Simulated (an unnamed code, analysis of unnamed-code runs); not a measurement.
# Formation energy and levels of the substitutional impurity Y_Al in Al2O3 (R-3c)

Wanted: the transition levels of a substitutional impurity in Al2O3 (R-3c), from a cell of 80 host atoms with 1 Al taken out and 1 Y put in.

Main program and level: unnamed code; place-levels on PBE runs: charge-transition levels and formation energies with image-charge correction and potential alignment at the atomic sites; PAW set soft_1.

**Measured values to reproduce.**

For Al2O3, alpha (corundum) (high-purity reference sample), “Multi-petahertz electron interference in Cr:Al2O3 solid-state material” (2018, pmc:5906618) quotes earlier work: band gap (optical band gap of host from absorption) 8.7 eV [literature value quoted for a high-purity sample; optical absorption edge, temperature …].

### 1. Set-up

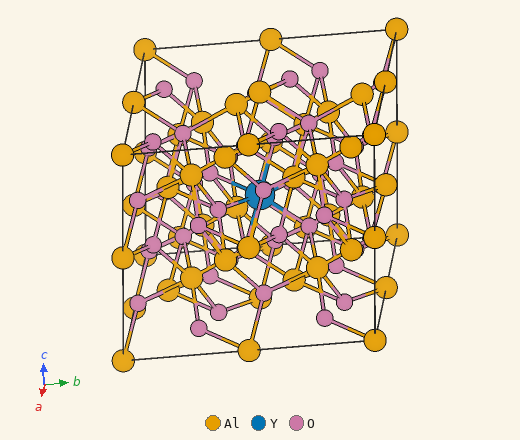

Start, viewed slightly off an axis; aluminium orange, yttrium blue, oxygen pink. Bonds to atoms that aren't drawn are left out. Some periodic images of atoms are drawn too.

The cell holds 80 atoms: 31 Al, 1 Y and 48 O. Its edges and angles: a = 10.361 Å, b = 10.361 Å, c = 10.361 Å, α = 55.3°, β = 55.3°, γ = 55.3°. It derives from Al2O3 (space group R-3c). Nearest the centre at fractional (0.426, 0.426, 0.426): Y2 at 0.00 Å, O49 at 1.87 Å, O26 at 1.87 Å, O20 at 1.87 Å, O18 at 1.99 Å, O25 at 1.99 Å, O47 at 1.99 Å, Al1 at 2.68 Å.

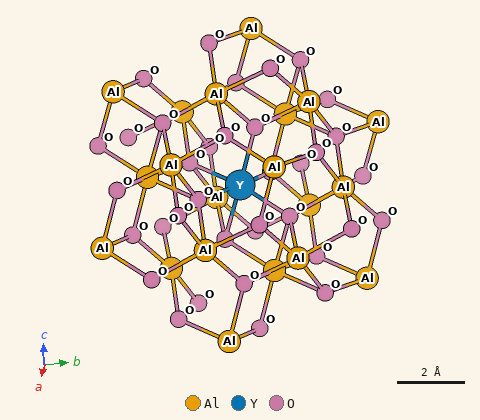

The atoms within 5 Å of the centre.

The host's dielectric constants go in as inputs: (3.29, 3.29, 3.26) for the electrons alone, (9.66, 9.66, 11.75) with the ions, from a response run on this crystal (DFPT, PBEsol) at that run's own cell.

The cell's shortest repeat is 9.6 Å.

### 2. The runs of each charge state

Levels follow from differences of total energies between charge states, each relaxed by itself.

Each atom starts 0.05 Å or so off its site in a random direction: a symmetric start keeps its symmetry, and would miss off-centre moves and Jahn–Teller distortions. Forces are taken at the zone centre alone. The cell holds 1 electron fewer than the neutral one, with a uniform background that keeps it neutral on the whole. The electron count is odd, so at least one spin is unpaired; this run locks the moment at 1 μB.

The sampling was tested on the host first: at the k-points planned (1x1x1 Gamma-centred) its energy lies 0.006 eV an atom from the dense-mesh value, under the bound of 0.02 eV set for this test; that bounds the host's error, not the defect's.

One state's input; the others differ in charge, spin, start and seed, and in occupations where the table says so.

The input, qp1_M1.relax_smeared/input.yaml:

```yaml
crystal:
  lattice:
    - [4.80788353, 2.77583285, 8.7484142]
    - [-4.80788353, 2.77583285, 8.7484142]
    - [0.0, -5.5516657, 8.7484142]
  atoms:
    - { symbol: Al, position: [0.32394385, 0.32394385, 0.32394385] }
    - { symbol: "Y", position: [0.42605615, 0.42605615, 0.42605615] }
    - { symbol: Al, position: [0.07394385, 0.07394385, 0.07394385] }
    - { symbol: Al, position: [0.17605615, 0.17605615, 0.17605615] }
    - { symbol: O, position: [0.22192543, 0.02807457, 0.375] }
    - { symbol: O, position: [0.47192543, 0.125, 0.27807457] }
    - { symbol: O, position: [0.02807457, 0.375, 0.22192543] }
    - { symbol: O, position: [0.375, 0.22192543, 0.02807457] }
    - { symbol: O, position: [0.125, 0.27807457, 0.47192543] }
    - { symbol: O, position: [0.27807457, 0.47192543, 0.125] }
    - { symbol: Al, position: [0.32394385, 0.32394385, 0.82394385] }
    - { symbol: Al, position: [0.42605615, 0.42605615, 0.92605615] }
    - { symbol: Al, position: [0.07394385, 0.07394385, 0.57394385] }
    - { symbol: Al, position: [0.17605615, 0.17605615, 0.67605615] }
    - { symbol: O, position: [0.22192543, 0.02807457, 0.875] }
    - { symbol: O, position: [0.47192543, 0.125, 0.77807457] }
    - { symbol: O, position: [0.02807457, 0.375, 0.72192543] }
    - { symbol: O, position: [0.375, 0.22192543, 0.52807457] }
    - { symbol: O, position: [0.125, 0.27807457, 0.97192543] }
    - { symbol: O, position: [0.27807457, 0.47192543, 0.625] }
    - { symbol: Al, position: [0.32394385, 0.82394385, 0.32394385] }
    - { symbol: Al, position: [0.42605615, 0.92605615, 0.42605615] }
    - { symbol: Al, position: [0.07394385, 0.57394385, 0.07394385] }
    - { symbol: Al, position: [0.17605615, 0.67605615, 0.17605615] }
    - { symbol: O, position: [0.22192543, 0.52807457, 0.375] }
    - { symbol: O, position: [0.47192543, 0.625, 0.27807457] }
    - { symbol: O, position: [0.02807457, 0.875, 0.22192543] }
    - { symbol: O, position: [0.375, 0.72192543, 0.02807457] }
    - { symbol: O, position: [0.125, 0.77807457, 0.47192543] }
    - { symbol: O, position: [0.27807457, 0.97192543, 0.125] }
    - { symbol: Al, position: [0.32394385, 0.82394385, 0.82394385] }
    - { symbol: Al, position: [0.42605615, 0.92605615, 0.92605615] }
    - { symbol: Al, position: [0.07394385, 0.57394385, 0.57394385] }
    - { symbol: Al, position: [0.17605615, 0.67605615, 0.67605615] }
    - { symbol: O, position: [0.22192543, 0.52807457, 0.875] }
    - { symbol: O, position: [0.47192543, 0.625, 0.77807457] }
    - { symbol: O, position: [0.02807457, 0.875, 0.72192543] }
    - { symbol: O, position: [0.375, 0.72192543, 0.52807457] }
    - { symbol: O, position: [0.125, 0.77807457, 0.97192543] }
    - { symbol: O, position: [0.27807457, 0.97192543, 0.625] }
    - { symbol: Al, position: [0.82394385, 0.32394385, 0.32394385] }
    - { symbol: Al, position: [0.92605615, 0.42605615, 0.42605615] }
    - { symbol: Al, position: [0.57394385, 0.07394385, 0.07394385] }
    - { symbol: Al, position: [0.67605615, 0.17605615, 0.17605615] }
    - { symbol: O, position: [0.72192543, 0.02807457, 0.375] }
    - { symbol: O, position: [0.97192543, 0.125, 0.27807457] }
    - { symbol: O, position: [0.52807457, 0.375, 0.22192543] }
    - { symbol: O, position: [0.875, 0.22192543, 0.02807457] }
    - { symbol: O, position: [0.625, 0.27807457, 0.47192543] }
    - { symbol: O, position: [0.77807457, 0.47192543, 0.125] }
    - { symbol: Al, position: [0.82394385, 0.32394385, 0.82394385] }
    - { symbol: Al, position: [0.92605615, 0.42605615, 0.92605615] }
    - { symbol: Al, position: [0.57394385, 0.07394385, 0.57394385] }
    - { symbol: Al, position: [0.67605615, 0.17605615, 0.67605615] }
[... 6 lines left out ...]
    - { symbol: Al, position: [0.82394385, 0.82394385, 0.32394385] }
    - { symbol: Al, position: [0.92605615, 0.92605615, 0.42605615] }
    - { symbol: Al, position: [0.57394385, 0.57394385, 0.07394385] }
    - { symbol: Al, position: [0.67605615, 0.67605615, 0.17605615] }
[... 4 lines left out ...]
    - { symbol: O, position: [0.625, 0.77807457, 0.47192543] }
    - { symbol: O, position: [0.77807457, 0.97192543, 0.125] }
    - { symbol: Al, position: [0.82394385, 0.82394385, 0.82394385] }
    - { symbol: Al, position: [0.92605615, 0.92605615, 0.92605615] }
    - { symbol: Al, position: [0.57394385, 0.57394385, 0.57394385] }
    - { symbol: Al, position: [0.67605615, 0.67605615, 0.67605615] }
    - { symbol: O, position: [0.72192543, 0.52807457, 0.875] }
    - { symbol: O, position: [0.97192543, 0.625, 0.77807457] }
    - { symbol: O, position: [0.52807457, 0.875, 0.72192543] }
    - { symbol: O, position: [0.875, 0.72192543, 0.52807457] }
    - { symbol: O, position: [0.625, 0.77807457, 0.97192543] }
    - { symbol: O, position: [0.77807457, 0.97192543, 0.625] }
  host:
    repeats: [2, 2, 2]
    atoms:
      - { symbol: Al, position: [0.64788771, 0.64788771, 0.64788771] }
      - { symbol: Al, position: [0.85211229, 0.85211229, 0.85211229] }
      # ... 8 more atoms of the perfect host
total_charge: 1
basis:
  ecutwfc: 420
  xc_grid: 2
hamiltonian:
  xc: pbe
  pseudopotentials: { kind: paw, paw: { folder: soft_1 } }
kpoints:
  mp_grid: { grid: [1, 1, 1] }
magnetization:
  spin_polarized: true
  initial_magnetization: 1
  spin_locking: { lock_magnetization: hard }
scf:
  occupations: { method: fermi_dirac, width: 0.01 }
  max_iter: 80
output:
  forces: true
  charged_corrections:
    epsilon: [3.29, 3.29, 3.26]
    static_epsilon: [9.66, 9.66, 11.75]
    defect_position: [0.426056, 0.426056, 0.426056]
relax:
  f_tol: 0.01
  max_steps: 80
  random_displacement: { amplitude: 0.05, seed: 468 }
checkpoint:
  write: "../qp1_M1.relax_smeared.run"
  compress: false
  write_wavefunctions: true
  write_every: 100000
```

Run with:

```bash
> dft run input.yaml --threads 4 --pin off --max-ram 7536MiB --backend cpu --events-out ev --progress --plain --runs-dir out
```

The run of this state that the levels use, under PBE:

The input, qp1_M1.point/input.yaml:

```yaml
crystal:
  checkpoint: "../qp1_M1.relax_smeared.run"
  host: checkpoint
total_charge: 1
basis:
  ecutwfc: 420
  xc_grid: 2
hamiltonian:
  xc: pbe
  pseudopotentials: { kind: paw, paw: { folder: soft_1 } }
kpoints:
  mp_grid: { grid: [1, 1, 1] }
magnetization:
  spin_polarized: true
  initial_magnetization: 1
  spin_locking: { lock_magnetization: hard }
scf:
  occupations: { method: fermi_dirac, width: 0.01 }
  max_iter: 80
output:
  forces: true
  eigenvalues: true
  charged_corrections:
    epsilon: [3.29, 3.29, 3.26]
    static_epsilon: [9.66, 9.66, 11.75]
    defect_position: [0.426056, 0.426056, 0.426056]
  eigenstates: { localisation: true }
  populations: true
  efg: {}
  band_densities: [{ bands: [v1, v1] }, { bands: [c1, c1] }]
  write_density: true
  write_potential: true
  volumetric_format: npy
  elf: true
checkpoint:
  read: "../qp1_M1.relax_smeared.run"
  write: "../qp1_M1.point.run"
  compress: false
  write_wavefunctions: false
  write_every: 100000
```

Relaxations under PBE at the zone centre alone; times on 4 threads of Arm Neoverse V1, shared host:

| charge | moment (μB) | occupations | outcome | steps | largest displacement against the far atoms (Å) | time |
| --- | --- | --- | --- | --- | --- | --- |
| 0 | 0 | fermi-dirac | converged | 6 | 0.32 | 27 s |
| +1 | 1 | fermi-dirac | converged | 10 | 0.33 | 2.8 min |

Single points under PBE at the zone centre alone; times on 4 threads of Arm Neoverse V1, shared host:

| charge | moment (μB) | occupations | outcome | time |
| --- | --- | --- | --- | --- |
| 0 | 0 | fermi-dirac | converged | 4.7 s |
| +1 | 1 | fermi-dirac | converged | 16 s |

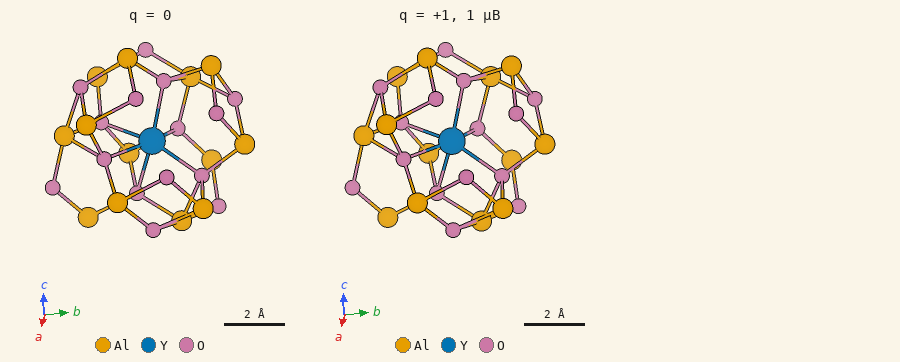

The structures near the centre after relaxation with PBE, by charge.

Distances (Å) from Y2 to the nearest atoms after relaxation with PBE:

| charge | moment (μB) | 1. | 2. | 3. | 4. | 5. | 6. |
| --- | --- | --- | --- | --- | --- | --- | --- |
| 0 | 0 | O 2.07 | O 2.07 | O 2.07 | O 2.30 | O 2.30 | O 2.30 |
| +1 | 1 | O 2.08 | O 2.08 | O 2.08 | O 2.29 | O 2.29 | O 2.30 |

### 3. place-levels, PBE

A charged cell interacts with its images and the background, and its potential has another zero than the host's. place-levels removes the first by a point-charge model, screened by the static dielectric constant since the ions have relaxed around the charge, and the second by comparing potentials at atoms far from the defect.

The host is a run of the defect-free crystal in the same cutoffs, grids and k-points, so that basis and sampling errors cancel in part in the differences. The host is run in a cell of 10 atoms on a matching mesh. Its band edges are searched through the zone by a band path, so the gap is smaller than, or equal to, that on the mesh. Chemical potentials are energies per atom of Al (fcc) and Y (hcp), run with the same functional and cutoff.

The input, levels.point.yaml:

```yaml
host:
  run: host.point.run
states: [q0.point.run, qp1_M1.point.run]
geometry_from:
  q0.point.run: q0.relax_smeared.run
  qp1_M1.point.run: qp1_M1.relax_smeared.run
  host.point.run: host.relax.run
chemical_potentials:
  Al:
    energy: -537.508808
    dataset: <sha256 of the dataset>
  "Y":
    energy: -3848.689852
    dataset: "<sha256 of the dataset>"
epsilon: [3.29, 3.29, 3.26]
static_epsilon: [9.66, 9.66, 11.75]
vertical:
  - { from: qp1_M1.point.run, to: qp1_M1.point_neutral.run }
```

Run with:

```bash
> dft place-levels levels.point.yaml -- --threads 4 --pin off --max-ram 7536MiB
```

Numbers of over 12 decimals in the logs are rounded to 6 here.

What it wrote:

```text
[... repeated set-up lines and file paths are left out, and long positions are rounded to six places ...]
(+1/0) 0.000 eV above the valence edge (-0.021 eV without the band-filling correction), 5.851 eV under the conduction edge
formation energy of charge +1: +0.902 eV with the Fermi level at the valence edge
formation energy of charge 0: +0.902 eV with the Fermi level at the valence edge
vertical +1 to 0: no energy, since no alignment is typed
  the change from vertical[0].from (qp1_M1.point.run) to vertical[0].to (qp1_M1.point_neutral.run): by its potential at epsilon [3.29, 3.29, 3.26] it stands at 0.599 0.584 0.570, with an rms radius of about 4.1 Å (2.4 2.4 2.3 Å across the planes of the cell's [...]
  edges by pbe, gap 5.851 eV; the host is sampled to repeats of 9.62 Å
  the defect's cells are sampled to repeats of 9.62 Å, like sampling
  charge +1: -47874.4050 eV with its correction of +0.464 eV, at epsilon [9.66, 9.66, 11.75], aligned at sites: +0.2374 eV, mean over 29 atomic sites at or beyond 4.81 Å from the defect at [0.4261, 0.4261, 0.4261], with +0.000000 for the charge's moments and [...]
  states[1] (qp1_M1.point.run): levels filled in part (TS 0.014 eV): its energy is of no whole electron's
  charge 0: +0.000 eV for its dipole among its images, +0.000 omitted
  of states[1] (qp1_M1.point.run): it parts from the run at its places by a charge that spreads by about 2.4 Å along one vector (1.4 Å or more is wide), by its potential at epsilon [3.29, 3.29, 3.26], taken for that of held ions (one typed too small widens [...]
  of states[0] (q0.point.run): its only k-point is the zone centre, where a defect's energies can be off by tenths of an eV or more: see "From the zone centre to a mesh" in the quickstart; [...]
  vertical[0].from (qp1_M1.point.run): levels filled in part (TS 0.014 eV): its energy is of no whole electron's
  of vertical[0].from (qp1_M1.point.run): its only k-point is the zone centre, where a defect's energies can be off by tenths of an eV or more: see "From the zone centre to a mesh" in the quickstart; [...]
  of vertical[0].to (qp1_M1.point_neutral.run): its only k-point is the zone centre, where a defect's energies can be off by tenths of an eV or more: see "From the zone centre to a mesh" in the quickstart; [...]
```

Run time: 0.22 s. Hardware: 4 threads of Arm Neoverse V1, shared host.

Levels between the charges placed, in eV above the valence top:

|  | gap (eV) | (+1/0) |
| --- | --- | --- |
| PBE | 5.85 | 0.00 |

Corrections by state:

| charge | moment (μB) | image terms and alignment (eV) | band filling (eV) | ε used | over the lowest of its charge, as the program ranks them, band filling apart (eV) |
| --- | --- | --- | --- | --- | --- |
| +1 | 1.0 | 0.464 | -0.021 | principal values (9.66, 9.66, 11.75) | 0.000 |
| 0 | 0.0 | 0.000 | - | - | 0.000 |

The charged structures listed were also run neutral, and place-levels reads from each pair, by the potential or the spins, how wide the charge is by which they differ; that can be the carrier of either run.

| charge | rms radius (Å) | spread where it is widest against the cell (Å) | wide from (Å) | reading |
| --- | --- | --- | --- | --- |
| +1 | 4.1 | 2.43 | 1.37 | wide |

The neutral runs of these pairs need not share the spin of the lowest neutral state, and very wide values only mean spread over the cell.

From the program's caveats on the states, each cut to its opening words:

- charge +1 (1 μB): it parts from the run at its places by a charge that spreads by about 2.4 Å along one vector (1.4 Å or more is wide), by its potential at epsilon [3.29, 3.29, [...]
- charge +1 (1 μB), 0: its only k-point is the zone centre, where a defect's energies can be off by tenths of an eV or more
- charge +1 (1 μB): a band-filling correction moves a carrier to the host's band edge, which changes its energy by -0.021 eV
- charge +1 (1 μB): its alignment with the host at atomic sites is doubtful: the mean over the far sites moves by -0.0717 eV from their farther parts to their nearer, more than [...]
- charge +1 (1 μB): its displacements don't fall off away from the defect: farther atoms stand 0.019 Å off the host's places
- charge +1 (1 μB): flagged: stability check not made
- charge 0: its alignment with the host at atomic sites is doubtful: the mean over the far sites moves by -0.0830 eV from their farther parts to their nearer, more than [...]
- charge 0: its displacements don't fall off away from the defect: farther atoms stand 0.018 Å off the host's places

The host's formation energy from the elements is -2.977 eV per atom; it sets how far the chemical potentials can move.

Formation energies (eV), Al-rich (Δμ(Al) = 0.00 eV, Δμ(O) = -4.96 eV, Δμ(Y) = 0.00 eV):

| charge | Fermi level at the valence top | at the conduction bottom |
| --- | --- | --- |
| +1 | 0.90 | 6.75 |
| 0 | 0.90 | 0.90 |

Formation energies (eV), O-rich (Δμ(O) = 0.00 eV, Δμ(Al) = -7.44 eV, Δμ(Y) = 0.00 eV):

| charge | Fermi level at the valence top | at the conduction bottom |
| --- | --- | --- |
| +1 | -6.54 | -0.69 |
| 0 | -6.54 | -6.54 |

The charge transition levels (eV, zero at the valence-band top of the host):

|  | conduction bottom | valence top |
| --- | --- | --- |
| Y_Al | 5.85 | 0.00 |

|  | level | energy (eV) |
| --- | --- | --- |
| Y_Al | (+1/0) | 0.00 |

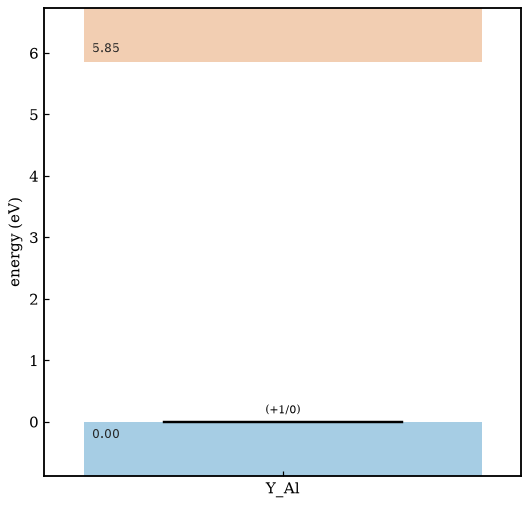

Charge transition levels. Shaded: valence and conduction bands.

### 4. Another choice

In this try the input is made faulty on purpose, to show what that does.

Another version of the file is tried.

levels.try0.yaml is levels.point.yaml with these lines changed:

```diff
-  Al:
-    energy: -537.508808
-    dataset: <sha256 of the dataset>
-  "Y":
-    energy: -3848.689852
-    dataset: "<sha256 of the dataset>"
+  Al: -537.508808
+  "Y": -3848.689852
```

Run with:

```bash
> dft place-levels levels.try0.yaml -- --threads 4 --pin off --max-ram 7536MiB
```

What it wrote:

```text
Error: YAML parse error: error: line 9 column 3: chemical_potentials.Al: expected a mapping of `energy` and `dataset` (the content sha256 that the runs behind the energy print of the element's pseudopotential file), got a number
  --> <input>:9:3
   |
 7 |   host.point.run: host.relax.run
 8 | chemical_potentials:
 9 |   Al: -537.508808
   |   ^ chemical_potentials.Al: expected a mapping of `energy` and `dataset` (the content sha256 that the runs behind the energy print of the element's pseudopotential file), got a number
10 |   "Y": -3848.689852
11 | epsilon: [3.29, 3.29, 3.26]
   |
```

The job ended after 0.01 s (4 threads of Arm Neoverse V1, shared host).

The change: chemical potentials as bare numbers.

No levels were formed: the file was rejected.

### 5. Outcome

```
gap of the host                                                          : 5.85 eV (PBE)
level (plus 1/0)                                                         : 0.00 eV above the valence top (-0.02 eV above the valence top without the band-filling term)
lowest of the charges placed, just above the valence top (0.02 eV)       : 0
lowest of the charges placed, just below the conduction bottom (0.02 eV) : 0
lowest formation energy at mid-gap of the charges run, Al-rich           : 0.90 eV
lowest formation energy at mid-gap of the charges run, O-rich            : -6.54 eV
```

What this shows: Of the charges placed (0 and +1), 0 is the lowest from 0.02 eV above the valence top to 0.02 eV below the conduction bottom, a gap of 5.85 eV. Charges below 0 were not placed, so these runs say nothing of levels that involve them. States placed: +1 at 1 μB; 0 at 0 μB. Other spin states or structures, where not listed, weren't placed. The program finds carriers beyond a band edge of the host and adds a band-filling term at charge +1 (-0.02 eV); steps to such a charge show no bound level, and a defect level inside a band would be read the same way. Y is taken at its element; compounds, which aren't counted here, bound the chemical potentials and would shift these formation energies. The lowest formation energy (O-rich) is negative across the gap, so the defect would form by itself: these chemical potentials lie beyond what competing compounds allow, or the host is unstable against it. The program doubts the alignment of potentials for at least one state, a sign that the cell is small. What this leaves open: sampling at the zone centre alone can move energies of charged and open-shell states by tenths of an eV or more in cells of this size; PBE makes the gap too small and tends to spread out bound carriers; where a gas molecule sets a chemical potential or the host's formation energy, its binding is uncorrected.

Comparison with the measured values:

| quantity | measured | PBE |
| --- | --- | --- |
| band gap (least gap of the host; the measured gap is an optical one, which needn't be the least gap) (eV) | 8.7 | 5.85 (-2.85 eV) |

Measured values from pmc:5906618 (2018).

Verdict: The band gap is off by -2.85 eV: a clear miss. Local and semilocal functionals usually give gaps below the measured ones. An optical gap can lie under the band gap by the exciton's binding. Zero-point and thermal motion shift the measured gap.

[Logs are printed without paths, hosts, clocks, repeated set-up lines and the standing remarks that a program may print on its own settings, such as how far it seeks lower states.]

[Hosts, paths, dates, database ids (printed as entryN), source tags and the programs' standing remarks are cut or masked in the printed files.]

[Where a table of states has a column of steps, it counts the stored structures, which are thinned; the runs took as many ionic steps or more.]

[A defect's name tells the site on which it was built; relaxed atoms can leave that site.]

[For some hosts the program warned that the k-mesh of the response run may be too coarse for force constants and the static dielectric constant; such warnings are not shown here.]
